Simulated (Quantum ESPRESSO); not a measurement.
# CdS (Hawleyite): modes at Γ and the response to a field, part 2 of 3

Aim: the zone-centre modes of CdS (Hawleyite).

Quantum ESPRESSO 7.5; DFT PBE, scalar-relativistic, plane waves, GBRV ultrasoft pseudopotentials.

So far. Step 2 (A probe with smearing): A gap of 1.1 eV opens on this mesh, so the crystal is taken as an insulator; the start stands at 2.7 GPa. Step 4 (Ground state): The cell stands at 0.33 GPa, close enough for stiff modes, while soft ones can move. The relaxed cell has a = 5.911 Å (conventional setting).

**5. Zone-centre response**

At q = 0 one unit cell holds all displacements; symmetry groups them into irreducible representations that are solved one by one. The response to a field gives ε∞ and the Born charges, which polar modes need.

Input file ph.in:

```
phonons
 &inputph
    prefix='x',
    outdir='./tmp',
    fildyn='g.dyn',
    tr2_ph=1.0d-18,
    epsil=.true.,
 /
0.000000000000 0.000000000000 0.000000000000
```

Command:

```bash
> OMP_NUM_THREADS=1 mpirun -n 4 ph.x -nk 4 -in ph.in > ph.out
```

What it wrote:

```text
[banners, grids, parts of the stress and lines that vanish by symmetry left out]
[banner, memory and clock lines left out]
Program PHONON v.7.5

     ./tmp/x.save/

     IMPORTANT: XC functional enforced from input :
     Exchange-correlation= PBE
                           (   1   4   3   4   0   0   0)
     Any further DFT definition will be discarded
     Please, verify this is what you really want

     G-vector sticks info

     negative rho (up, down):  2.247E-02 0.000E+00
     Reading collected, re-writing distributed wavefunctions in ./tmp/

     Number and degeneracy of irreps per q-point
       N         xq(1)         xq(2)         xq(3)   N irreps
       1   0.000000000   0.000000000   0.000000000       2
        3   3

     Calculation of q =    0.0000000   0.0000000   0.0000000

     phonons

     bravais-lattice index     =            2
     lattice parameter (alat)  =      11.1701  a.u.
     unit-cell volume          =     348.4281 (a.u.)^3
     number of atoms/cell      =            2
     number of atomic types    =            2
     kinetic-energy cut-off    =      50.0000  Ry
     charge density cut-off    =     400.0000  Ry
     convergence threshold     =      1.0E-18
     beta                      =       0.7000
     number of iterations used =            4
     Exchange-correlation= PBE
                           (   1   4   3   4   0   0   0)

     celldm(1)=   11.17012  celldm(2)=    0.00000  celldm(3)=    0.00000
     celldm(4)=    0.00000  celldm(5)=    0.00000  celldm(6)=    0.00000

     crystal axes: (cart. coord. in units of alat)
               a(1) = ( -0.5000  0.0000  0.5000 )
               a(2) = (  0.0000  0.5000  0.5000 )
               a(3) = ( -0.5000  0.5000  0.0000 )

     reciprocal axes: (cart. coord. in units 2 pi/alat)
               b(1) = ( -1.0000 -1.0000  1.0000 )
               b(2) = (  1.0000  1.0000  1.0000 )
               b(3) = ( -1.0000  1.0000 -1.0000 )

     Atoms inside the unit cell:

     Cartesian axes

     site n.  atom      mass           positions (alat units)
        1  Cd    112.4140   tau(    1) = (    0.00000    0.00000    0.00000  )
        2  S      32.0600   tau(    2) = (   -0.25000    0.25000    0.25000  )

     Computing dynamical matrix for
                    q = (   0.0000000   0.0000000   0.0000000 )

     25 Sym.Ops. (with q -> -q+G )

     G cutoff = 1264.1997  (  47183 G-vectors)     FFT grid: ( 54, 54, 54)
     G cutoff =  632.0999  (  16625 G-vectors)  smooth grid: ( 36, 36, 36)
     number of k points=    29
                       cart. coord. in units 2pi/alat
        k(    1) = (   0.0000000   0.0000000   0.0000000), wk =   0.0039062
        k(    2) = (  -0.1250000   0.1250000  -0.1250000), wk =   0.0312500
        k(    3) = (  -0.2500000   0.2500000  -0.2500000), wk =   0.0312500
        [... further k-points left out ...]

     PseudoPot. # 1 for Cd read from file:
     ./pseudo/Cd.upf
     Pseudo is Ultrasoft + core correction, Zval = 12.0
     Using radial grid of  889 points,  6 beta functions with:
                l(1) =   0
                l(2) =   0
                l(3) =   1
                l(4) =   1
                l(5) =   2
                l(6) =   2
     Q(r) pseudized with  6 coefficients,  rinner =    1.000   1.000   1.000
                                                       1.000   1.000

     PseudoPot. # 2 for S  read from file:
     ./pseudo/S.upf
     Pseudo is Ultrasoft + core correction, Zval =  6.0
     Using radial grid of  907 points,  6 beta functions with:
                l(1) =   0
                l(2) =   0
                l(3) =   1
                l(4) =   1
                l(5) =   2
                l(6) =   2
     Q(r) pseudized with  8 coefficients,  rinner =    1.300   1.300   1.300
                                                       1.300   1.300

     Mode symmetry, T_d (-43m)  point group:

     Electric field:
     Dielectric constant
     Born effective charges as d Force / d E

     Atomic displacements:
     There are    2 irreducible representations

     Representation     1      3 modes -  To be done

     Representation     2      3 modes -  To be done

     Alpha used in Ewald sum =   2.8000

     negative rho (up, down):  2.247E-02 0.000E+00

     Electric Fields Calculation

      iter #   1   av.it.:   6.8
      thresh= 1.000E-02 alpha_mix =  0.700 |ddv_scf|^2 =  3.793E-08

      iter #   2   av.it.:  15.6
      thresh= 1.947E-05 alpha_mix =  0.700 |ddv_scf|^2 =  4.934E-09

      iter #   3   av.it.:  15.0
      thresh= 7.025E-06 alpha_mix =  0.700 |ddv_scf|^2 =  2.452E-10

      iter #   4   av.it.:  14.8
      thresh= 1.566E-06 alpha_mix =  0.700 |ddv_scf|^2 =  7.216E-12

      iter #   5   av.it.:  15.2
      thresh= 2.686E-07 alpha_mix =  0.700 |ddv_scf|^2 =  2.940E-13

      iter #   6   av.it.:  15.5
      thresh= 5.422E-08 alpha_mix =  0.700 |ddv_scf|^2 =  3.507E-15

      iter #   7   av.it.:  15.3
      thresh= 5.922E-09 alpha_mix =  0.700 |ddv_scf|^2 =  1.872E-16

      iter #   8   av.it.:  15.1
      thresh= 1.368E-09 alpha_mix =  0.700 |ddv_scf|^2 =  2.305E-18

      iter #   9   av.it.:  15.3
      thresh= 1.518E-10 alpha_mix =  0.700 |ddv_scf|^2 =  4.605E-20

     End of electric fields calculation

          Dielectric constant in cartesian axis

          (       6.811737797       0.000000000       0.000000000 )
          (       0.000000000       6.811737797      -0.000000000 )
          (       0.000000000      -0.000000000       6.811737797 )

          Effective charges (d Force / dE) in cartesian axis without acoustic sum rule applied (asr)

           atom    1  Cd    Mean Z*:        2.24739
      Ex  (        2.24739       -0.00000       -0.00000 )
      Ey  (       -0.00000        2.24739        0.00000 )
      Ez  (       -0.00000        0.00000        2.24739 )
           atom    2  S     Mean Z*:       -2.26431
      Ex  (       -2.26431       -0.00000        0.00000 )
      Ey  (        0.00000       -2.26431        0.00000 )
      Ez  (        0.00000       -0.00000       -2.26431 )

          Effective charges Sum: Mean:       -0.01692
             -0.01692       -0.00000       -0.00000
             -0.00000       -0.01692       -0.00000
              0.00000        0.00000       -0.01692

          Effective charges (d Force / dE) in cartesian axis with asr applied:
           atom    1  Cd    Mean Z*:        2.25585
      E*x (        2.25585       -0.00000       -0.00000 )
      E*y (       -0.00000        2.25585        0.00000 )
      E*z (       -0.00000        0.00000        2.25585 )
           atom    2  S     Mean Z*:       -2.25585
      E*x (       -2.25585        0.00000        0.00000 )
      E*y (        0.00000       -2.25585        0.00000 )
      E*z (        0.00000       -0.00000       -2.25585 )

     Representation #   1 modes #   1   2   3

     Self-consistent Calculation

      iter #   1   av.it.:   6.0
      thresh= 1.000E-02 alpha_mix =  0.700 |ddv_scf|^2 =  6.888E-08

      iter #   2   av.it.:  15.7
      thresh= 2.624E-05 alpha_mix =  0.700 |ddv_scf|^2 =  9.038E-09

      iter #   3   av.it.:  15.3
      thresh= 9.507E-06 alpha_mix =  0.700 |ddv_scf|^2 =  1.111E-10

      iter #   4   av.it.:  15.4
      thresh= 1.054E-06 alpha_mix =  0.700 |ddv_scf|^2 =  2.993E-12

      iter #   5   av.it.:  15.4
      thresh= 1.730E-07 alpha_mix =  0.700 |ddv_scf|^2 =  4.806E-14

[...]
End of self-consistent calculation

     Convergence has been achieved

     Representation #   2 modes #   4   5   6

     Self-consistent Calculation

[...]
iter #   3   av.it.:  15.6
      thresh= 2.941E-05 alpha_mix =  0.700 |ddv_scf|^2 =  1.680E-10

      iter #   4   av.it.:  16.2
      thresh= 1.296E-06 alpha_mix =  0.700 |ddv_scf|^2 =  1.085E-11

      iter #   5   av.it.:  15.9
      thresh= 3.295E-07 alpha_mix =  0.700 |ddv_scf|^2 =  1.845E-13

      iter #   6   av.it.:  15.9
      thresh= 4.295E-08 alpha_mix =  0.700 |ddv_scf|^2 =  1.726E-15

      iter #   7   av.it.:  15.7
      thresh= 4.154E-09 alpha_mix =  0.700 |ddv_scf|^2 =  1.330E-16

      iter #   8   av.it.:  15.3
      thresh= 1.153E-09 alpha_mix =  0.700 |ddv_scf|^2 =  1.434E-18

      iter #   9   av.it.:  16.0
      thresh= 1.198E-10 alpha_mix =  0.700 |ddv_scf|^2 =  2.514E-20

     End of self-consistent calculation

     Convergence has been achieved

     Number of q in the star =    1
     List of q in the star:
          1   0.000000000   0.000000000   0.000000000

          Dielectric constant in cartesian axis

          (       6.811737797       0.000000000       0.000000000 )
          (       0.000000000       6.811737797      -0.000000000 )
          (       0.000000000      -0.000000000       6.811737797 )

          Effective charges (d Force / dE) in cartesian axis without acoustic sum rule applied (asr)

           atom    1  Cd    Mean Z*:        2.24739
      Ex  (        2.24739       -0.00000       -0.00000 )
      Ey  (       -0.00000        2.24739        0.00000 )
      Ez  (       -0.00000        0.00000        2.24739 )
           atom    2  S     Mean Z*:       -2.26431
      Ex  (       -2.26431       -0.00000        0.00000 )
      Ey  (        0.00000       -2.26431        0.00000 )
      Ez  (        0.00000       -0.00000       -2.26431 )

          Effective charges Sum: Mean:       -0.01692
             -0.01692       -0.00000       -0.00000
             -0.00000       -0.01692       -0.00000
              0.00000        0.00000       -0.01692

          Effective charges (d Force / dE) in cartesian axis with asr applied:
           atom    1  Cd    Mean Z*:        2.25585
      E*x (        2.25585       -0.00000       -0.00000 )
      E*y (       -0.00000        2.25585        0.00000 )
      E*z (       -0.00000        0.00000        2.25585 )
           atom    2  S     Mean Z*:       -2.25585
      E*x (       -2.25585        0.00000        0.00000 )
      E*y (        0.00000       -2.25585        0.00000 )
      E*z (        0.00000       -0.00000       -2.25585 )

     Diagonalizing the dynamical matrix

     q = (    0.000000000   0.000000000   0.000000000 )

 **************************************************************************
     freq (    1) =      -0.040108 [THz] =      -1.337843 [cm-1]
     freq (    2) =      -0.040108 [THz] =      -1.337843 [cm-1]
     freq (    3) =      -0.040108 [THz] =      -1.337843 [cm-1]
     freq (    4) =       6.637375 [THz] =     221.399000 [cm-1]
     freq (    5) =       6.637375 [THz] =     221.399000 [cm-1]
     freq (    6) =       6.637375 [THz] =     221.399000 [cm-1]
 **************************************************************************

     Mode symmetry, T_d (-43m)  point group:

     freq (   1-   3) =         -1.3  [cm-1]   --> T_2  G_15 P_4   I+R
     freq (   4-   6) =        221.4  [cm-1]   --> T_2  G_15 P_4   I+R
```

Run time: 2.2 min. Hardware: 4 MPI ranks of Arm Neoverse V2, shared host.

Numbers from this step:

```yaml
miss_of_the_charge_sum_rule: 0.01692 e
largest_acoustic_frequency_at_the_zone_centre_before_the_sum_rule: -1.34 cm⁻¹
highest_optical_zone_centre_mode_no_lo_to_term: 221.4 cm⁻¹
lowest_optical_zone_centre_mode: 221.4 cm⁻¹
mean_high_frequency_dielectric_constant: 6.812
largest_born_charge_in_size_third_of_the_trace: 2.264 e
```

Born charge (rows field, columns displacement), before the sum rule (e), principal values of the symmetric part by kind of site:

```
atom  atoms with these values    low  middle   high   mean
 Cd1                        1   2.25    2.25   2.25   2.25
  S2                        1  -2.26   -2.26  -2.26  -2.26
```

In full for S2:

```
-2.26  0.00  0.00
 0.00 -2.26  0.00
 0.00  0.00 -2.26
```

High-frequency dielectric tensor:

```
6.81 0.00 0.00
0.00 6.81 0.00
0.00 0.00 6.81
```

The acoustic modes at Γ come out as far as 1.3 cm⁻¹ from zero, where they should vanish, a small numerical error; the Born charges miss their sum rule by 0.017 e, which is good.

**6. Modes with the sum rule**

A rigid shift of the crystal must cost nothing, but grids and finite bases break this; the acoustic sum rule is imposed before the matrix is diagonalised again. With Born charges the intensities follow, and the static dielectric tensor.

Input file dynmat.in:

```
 &input
    fildyn='g.dyn',
    asr='simple',
    fileig='dynmat.eig',
    lperm=.true.,
 /
```

Command:

```bash
> dynmat.x -in dynmat.in > dynmat.out
```

What it wrote:

```text
[banner, memory and clock lines left out]
Program DYNMAT v.7.5

     Reading Dynamical Matrix from file g.dyn
     ...Force constants read
     ...epsilon and Z* read
     A direction for q was not specified:TO-LO splitting will be absent

     Polarizability (A^3 units)
     multiply by 0.340455 for Clausius-Mossotti correction
        23.878812    0.000000    0.000000
         0.000000   23.878812   -0.000000
         0.000000   -0.000000   23.878812

     IR activities are in (D/A)^2/amu units

# mode   [cm-1]    [THz]      IR
    1      0.00    0.0000    0.0000
    2      0.00    0.0000    0.0000
    3      0.00    0.0000    0.0000
    4    221.40    6.6373    4.7065
    5    221.40    6.6373    4.7065
    6    221.40    6.6373    4.7065

Electronic dielectric permittivity tensor (relative, adimensional)
         6.811738    0.000000    0.000000
         0.000000    6.811738   -0.000000
         0.000000   -0.000000    6.811738

 ... with zone-center polar mode contributions
        10.778078    0.000000    0.000000
         0.000000   10.778078    0.000000
         0.000000    0.000000   10.778078
```

It took 0.47 s on 1 thread.

This step gave:

* mean static dielectric constant: 10.78

Unit eigenvectors of the mass-weighted matrix after the sum rule; no LO-TO term. Modes at Γ, with each element's share of the kinetic energy:

```
mode  frequency (cm⁻¹)  symmetry  Cd %  S %
   1               0.0  acoustic    78   22
   2               0.0  acoustic    78   22
   3               0.0  acoustic    78   22
   4             221.4        T2    22   78
   5             221.4        T2    22   78
   6             221.4        T2    22   78
```

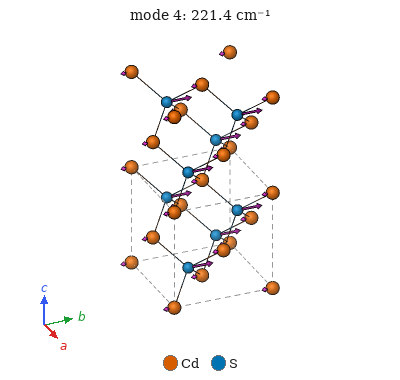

Displacement patterns of mode 4 at Γ; arrows are exaggerated. Bonds to atoms that aren't drawn are left out. 1×1×2 conventional cells are drawn. Some periodic images of atoms are drawn too.

Degenerate modes summed, no LO-TO term. Lines of the infrared spectrum (strongest = 100):

```
position (cm⁻¹)  lines merged  label  IR intensity, relative
            221             3     T2                     100
```

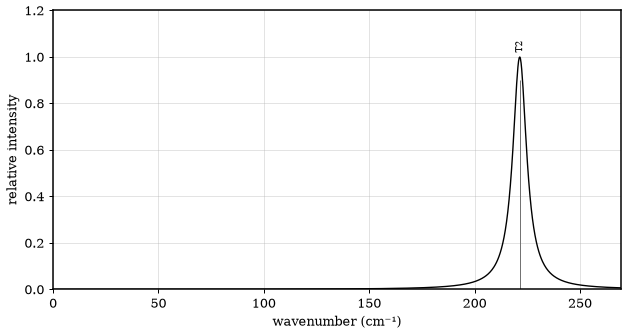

The infrared spectrum, broadened with Lorentzians of width 8 cm⁻¹; bars mark the lines.

Static dielectric tensor (ions relaxed, fixed cell):

```
10.78  0.00  0.00
 0.00 10.78  0.00
 0.00  0.00 10.78
```

The rule moves no optical mode by more than 0.1 cm⁻¹.

(Part 2 of 3 ends here.)

[Host names and launcher messages were left out of these logs when they were recorded.]

[Logs are printed without paths, hosts, clocks, repeated set-up lines and the standing remarks that a program may print on its own settings, such as how far it seeks lower states.]

[Hosts, paths, dates, database ids (printed as entryN), source tags and the programs' standing remarks are cut or masked in the printed files.]
